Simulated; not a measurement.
# C₂H₃CuFN: one molecule under many settings

How do the results and run time of C₂H₃CuFN respond when the settings are drawn wide?

The runs use an electronic-structure code, Gaussian basis; the settings change from run to run.

## 1. The geometry

The structure was relaxed beforehand with PBE0-D4 in a triple-zeta def2 set.

8 atoms, charge 0, spin multiplicity 1.

Atoms are counted from 1 here; the program's logs count them from 0.

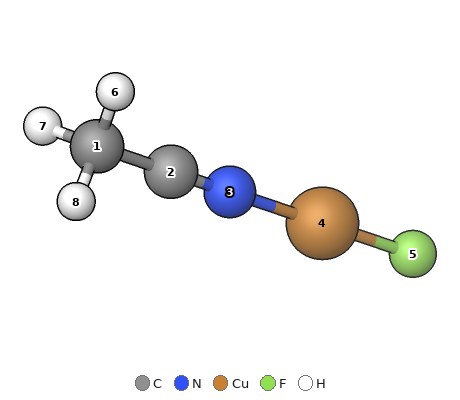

The structure; carbon grey, nitrogen blue, copper orange, fluorine green, hydrogen white; atoms are numbered from 1 in the order of the file.

## 2. r2SCAN50/6-31G*

This run has density fitting with def2-universal-jkfit, finite nuclei, D4 dispersion.

in.yaml

```yaml
crystal:
  periodic: [false, false, false]
  atoms:
    - {symbol: C, position_ang: [0.626297, -1.191242, 1.011830]}
    - {symbol: C, position_ang: [0.091589, -0.170651, 0.143256]}
    - {symbol: N, position_ang: [-0.334018, 0.640454, -0.546441]}
    - {symbol: Cu, position_ang: [-1.007835, 1.917912, -1.629525]}
    - {symbol: F, position_ang: [-1.666480, 3.163490, -2.684094]}
    - {symbol: H, position_ang: [0.225926, -1.066842, 2.019483]}
    - {symbol: H, position_ang: [0.350168, -2.178490, 0.637422]}
    - {symbol: H, position_ang: [1.714353, -1.114631, 1.048068]}
basis:
  gaussian: {orbitals: "6-31G*", fitting: {mean_field: def2-universal-jkfit}, nuclear_model: gaussian}
hamiltonian: {xc: {name: r2SCAN50}, dispersion: d4}
output: {forces: true}
```

The run is started by

```
> dft run in.yaml --threads 2 --pin off --events-out ev --progress --plain --max-ram 32768MiB --backend cpu
```

What it wrote (excerpt; [...] marks lines left out):

```text
Functional definition: r2SCAN50
  name "r2SCAN50"
  cite "Bursch, Neugebauer, Ehlert & Grimme, J. Chem. Phys. 156, 134105 (2022) doi:10.1063/5.0086040"
  cite "Furness, Kaplan, Ning, Perdew & Sun, J. Phys. Chem. Lett. 11, 8208 (2020) doi:10.1021/acs.jpclett.0c02405"
  cite "Furness, Kaplan, Ning, Perdew & Sun, J. Phys. Chem. Lett. 11, 9248 (2020) doi:10.1021/acs.jpclett.0c03077"
  parent r2scan
[...]
622 factors; integrals over basis functions are off by at most 2.6e-1 eV
[...]
mean field -50955.14831397 eV, -1872.5671618982 hartree, gradient 3.5e-5 eV, S^2 0.000000; 0 other end points of the search recorded, 0 dependent functions left out
[...]
reference -50955.14832307 eV, -1872.5671622329 hartree; 30, 30 occupied and 72, 72 virtual orbitals, 622 factors
Total energy: -50955.19211489 eV, -1872.5687715524 hartree
Atom 0 at     0.626297    -1.191242     1.011830 Å, force     0.095861    -0.184662     0.158034 eV/Å
Atom 1 at     0.091589    -0.170651     0.143256 Å, force    -0.274062     0.522166    -0.444045 eV/Å
Atom 2 at    -0.334018     0.640454    -0.546441 Å, force    -0.059183     0.107542    -0.088955 eV/Å
Atom 3 at    -1.007835     1.917912    -1.629525 Å, force    -0.194278     0.366568    -0.309953 eV/Å
Atom 4 at    -1.666480     3.163490    -2.684094 Å, force     0.528213    -0.998295     0.844909 eV/Å
Atom 5 at     0.225926    -1.066842     2.019483 Å, force     0.088233    -0.024687    -0.228598 eV/Å
Atom 6 at     0.350168    -2.178490     0.637422 Å, force     0.059991     0.224425     0.080331 eV/Å
Atom 7 at     1.714353    -1.114631     1.048068 Å, force    -0.244775    -0.013057    -0.011722 eV/Å
Dipole moment:     0.817187    -1.551731     1.316800 e Å
```

Run time: 5 s. Hardware: 2 threads, shared host.

Largest force 1.410 eV/Å, dipole 10.53 D.

## 3. PBEsol/pcseg-2

Options: atoms shaken by 0.08 Å, a grid of angular degree 47, D3(BJ) dispersion, high accuracy.

in.yaml

```yaml
crystal:
  periodic: [false, false, false]
  atoms:
    - {symbol: C, position_ang: [0.586681, -1.148721, 1.043003]}
    - {symbol: C, position_ang: [0.001462, -0.226456, -0.043181]}
    - {symbol: N, position_ang: [-0.448382, 0.718046, -0.547490]}
    - {symbol: Cu, position_ang: [-1.039723, 1.876700, -1.447846]}
    - {symbol: F, position_ang: [-1.750148, 3.114179, -2.624264]}
    - {symbol: H, position_ang: [0.221752, -1.183860, 2.173590]}
    - {symbol: H, position_ang: [0.314953, -2.199424, 0.575480]}
    - {symbol: H, position_ang: [1.728986, -1.220832, 0.947969]}
basis:
  gaussian: {orbitals: pcseg-2, final_grid: {core_spheres: 20, valence_spheres: 16, degree: 47}}
hamiltonian: {xc: {name: PBEsol}, dispersion: d3bj}
accuracy: high
output: {forces: true}
```

Launched as before.

What it wrote (excerpt; [...] marks lines left out):

```text
Functional definition: PBEsol
  name "PBEsol"
  cite "Perdew et al., Phys. Rev. Lett. 100, 136406 (2008) doi:10.1103/PhysRevLett.100.136406"
  cite "Perdew, Burke & Ernzerhof, Phys. Rev. Lett. 77, 3865 (1996) doi:10.1103/PhysRevLett.77.3865"
  parent pbesol
[...]
3780 factors; integrals over basis functions are off by at most 1.1e-8 eV
[...]
mean field -50902.42662872 eV, -1870.6296757015 hartree, gradient 1.8e-8 eV, S^2 0.000000; 0 other end points of the search recorded, 0 dependent functions left out
[...]
reference -50902.42663333 eV, -1870.6296758708 hartree; 30, 30 occupied and 188, 188 virtual orbitals, 3780 factors
Total energy: -50902.48070942 eV, -1870.6316631306 hartree
Atom 0 at     0.586681    -1.148721     1.043003 Å, force    -0.334124    -2.073551    -1.833255 eV/Å
Atom 1 at     0.001462    -0.226456    -0.043181 Å, force     1.450591    -1.459234     3.804446 eV/Å
Atom 2 at    -0.448382     0.718046    -0.547490 Å, force     1.545580    -3.133316     2.105151 eV/Å
Atom 3 at    -1.039723     1.876700    -1.447846 Å, force    -2.845382     5.149638    -4.455115 eV/Å
Atom 4 at    -1.750148     3.114179    -2.624264 Å, force     0.777703    -1.252437     1.324955 eV/Å
Atom 5 at     0.221752    -1.183860     2.173590 Å, force     0.409803     0.770126    -2.361143 eV/Å
Atom 6 at     0.314953    -2.199424     0.575480 Å, force     0.271669     1.363927     1.105427 eV/Å
Atom 7 at     1.728986    -1.220832     0.947969 Å, force    -1.275840     0.634846     0.309534 eV/Å
Dipole moment:     0.728338    -1.328972     1.140421 e Å
```

Wall time 28 s (2 threads, shared host); peak memory 1 GiB.

Largest force 7.380 eV/Å, dipole 9.11 D.

## 4. r2SCAN/aug-pcseg-2

Options: charge +1, multiplicity 2, D3(BJ) with three-body dispersion, the search for lower states set to light.

in.yaml

```yaml
crystal:
  periodic: [false, false, false]
  atoms:
    - {symbol: C, position_ang: [0.626297, -1.191242, 1.011830]}
    - {symbol: C, position_ang: [0.091589, -0.170651, 0.143256]}
    - {symbol: N, position_ang: [-0.334018, 0.640454, -0.546441]}
    - {symbol: Cu, position_ang: [-1.007835, 1.917912, -1.629525]}
    - {symbol: F, position_ang: [-1.666480, 3.163490, -2.684094]}
    - {symbol: H, position_ang: [0.225926, -1.066842, 2.019483]}
    - {symbol: H, position_ang: [0.350168, -2.178490, 0.637422]}
    - {symbol: H, position_ang: [1.714353, -1.114631, 1.048068]}
basis:
  gaussian: {orbitals: aug-pcseg-2}
total_charge: 1
magnetization: {spin_polarized: true, initial_magnetization: 1}
hamiltonian: {xc: {name: r2SCAN}, dispersion: d3bjatm}
scf: {lower_state_search: light}
```

The run is started by

```
> dft run in.yaml --threads 2 --pin off --events-out ev --progress --plain --max-ram 32768MiB --backend cuda --devices 0, --max-vram 18GiB
```

What it wrote (excerpt; [...] marks lines left out):

```text
Functional definition: r2SCAN
  name "r2SCAN"
  cite "Furness, Kaplan, Ning, Perdew & Sun, J. Phys. Chem. Lett. 11, 8208 (2020) doi:10.1021/acs.jpclett.0c02405"
  cite "Furness, Kaplan, Ning, Perdew & Sun, J. Phys. Chem. Lett. 11, 9248 (2020) doi:10.1021/acs.jpclett.0c03077"
  parent r2scan
[...]
1466 factors; their error is unknown
[...]
mean field -50963.23282507 eV, -1872.8642622014 hartree, gradient 7.3e-6 eV, S^2 0.751350; 6 other end points of the search recorded, 0 dependent functions left out
reference -50963.23285070 eV, -1872.8642631434 hartree; 30, 29 occupied and 304, 305 virtual orbitals, 1466 factors
Total energy: -50963.26987630 eV, -1872.8656238089 hartree
```

It took 27 s on 1 × H100 (card shared with other runs) with 2 threads, shared host; peak host memory 1 GiB.

⟨S²⟩ 0.751.

## 5. wB97M-V/STO-3G

This run has atoms shaken by 0.08 Å.

in.yaml

```yaml
crystal:
  periodic: [false, false, false]
  atoms:
    - {symbol: C, position_ang: [0.669978, -1.099705, 0.988672]}
    - {symbol: C, position_ang: [0.133500, -0.279207, 0.060461]}
    - {symbol: N, position_ang: [-0.421297, 0.712142, -0.462625]}
    - {symbol: Cu, position_ang: [-1.119027, 1.784678, -1.612177]}
    - {symbol: F, position_ang: [-1.745068, 3.101618, -2.599251]}
    - {symbol: H, position_ang: [0.195284, -1.152339, 2.160078]}
    - {symbol: H, position_ang: [0.386356, -2.200455, 0.560345]}
    - {symbol: H, position_ang: [1.785288, -1.237838, 0.993787]}
basis:
  gaussian: {orbitals: STO-3G}
hamiltonian: {xc: {name: wB97M-V}}
```

The run is started by

```
> dft run in.yaml --threads 2 --pin off --events-out ev --progress --plain --max-ram 32768MiB --backend cpu
```

What it wrote (excerpt; [...] marks lines left out):

```text
Functional definition: wB97M-V
  name "wB97M-V"
  cite "Mardirossian & Head-Gordon, J. Chem. Phys. 144, 214110 (2016) doi:10.1063/1.4952647"
  cite "Becke, J. Chem. Phys. 107, 8554 (1997) doi:10.1063/1.475007"
  cite "Vydrov & Van Voorhis, J. Chem. Phys. 133, 244103 (2010) doi:10.1063/1.3521275"
  # Of w^i u^j: cxij and so on, Table III.
[...]
  gx(w, u) = 1 - cx + cx01*u + cx10*w
  gss(w, u) = css00 + css04*u^4 + css10*w + css20*w^2 + css43*w^4*u^3
  gos(w, u) = cos00 + cos10*w + (cos20 + cos21*u)*w^2 + (cos60 + cos61*u)*w^6
[...]
      + integral(e_c_pw_mod_opposite_spin*gos(b97_w_opposite, b97_u_opposite)) + vv10(b, c)
479 factors; integrals over basis functions are off by at most 9.6e-4 eV
157 factors; integrals over basis functions are off by at most 4.8e-6 eV
[...]
mean field -50369.88806738 eV, -1851.0592445400 hartree, gradient 7.0e-6 eV, S^2 0.000000; 4 other end points of the search recorded, 0 dependent functions left out
reference -50369.88810180 eV, -1851.0592458049 hartree; 30, 30 occupied and 11, 11 virtual orbitals, 479 factors
Total energy: -50369.88810180 eV, -1851.0592458049 hartree
```

Wall time 1.8 min (2 threads, shared host).

## 6. revPBE/aug-pcseg-2

This run has high accuracy.

in.yaml

```yaml
crystal:
  periodic: [false, false, false]
  atoms:
    - {symbol: C, position_ang: [0.626297, -1.191242, 1.011830]}
    - {symbol: C, position_ang: [0.091589, -0.170651, 0.143256]}
    - {symbol: N, position_ang: [-0.334018, 0.640454, -0.546441]}
    - {symbol: Cu, position_ang: [-1.007835, 1.917912, -1.629525]}
    - {symbol: F, position_ang: [-1.666480, 3.163490, -2.684094]}
    - {symbol: H, position_ang: [0.225926, -1.066842, 2.019483]}
    - {symbol: H, position_ang: [0.350168, -2.178490, 0.637422]}
    - {symbol: H, position_ang: [1.714353, -1.114631, 1.048068]}
basis:
  gaussian: {orbitals: aug-pcseg-2}
hamiltonian: {xc: {name: revPBE}}
accuracy: high
```

The run is started by

```
> dft run in.yaml --threads 2 --pin off --events-out ev --progress --plain --max-ram 32768MiB --backend cuda --devices 0, --max-vram 18GiB
```

What it wrote:

```text
Functional definition: revPBE
  name "revPBE"
  cite "Zhang & Yang, Phys. Rev. Lett. 80, 890 (1998) doi:10.1103/PhysRevLett.80.890"
  cite "Perdew, Burke & Ernzerhof, Phys. Rev. Lett. 77, 3865 (1996) doi:10.1103/PhysRevLett.77.3865"
  parameter kappa = 1.245
  parameter beta = 0.06672455060314922
  exchange = pbe_x(kappa = kappa, mu = beta*pi^2/3)
  correlation = pbe_c(beta = beta)
5001 factors; integrals over basis functions are off by at most 1.5e-8 eV
mean field evaluation 1: about -50959.2447 eV, gradient 7.9e1 eV
mean field evaluation 2: about -50824.3560 eV, gradient 2.5e2 eV
mean field evaluation 4: about -50969.5854 eV, gradient 4.1e1 eV
mean field evaluation 8: about -50971.3811 eV, gradient 2.6e0 eV
mean field evaluation 16: about -50971.3883 eV, gradient 2.4e-4 eV
mean field -50971.38834371 eV, -1873.1639719835 hartree, gradient 5.9e-8 eV, S^2 0.000000; 0 other end points of the search recorded, 0 dependent functions left out
reference -50971.38835287 eV, -1873.1639723199 hartree; 30, 30 occupied and 304, 304 virtual orbitals, 5001 factors
Total energy: -50971.38835287 eV, -1873.1639723199 hartree
```

Run time: 23 s. Hardware: 1 × H100 (card shared with other runs) with 2 threads, shared host; peak host memory 1.4 GiB.

[end of part 1 of 2]

Hardware for the timed runs behind this: 2 threads (processor not recorded), plus one NVIDIA H100 GPU for 2 of the runs. Some GPUs were shared, and the program was a development build.
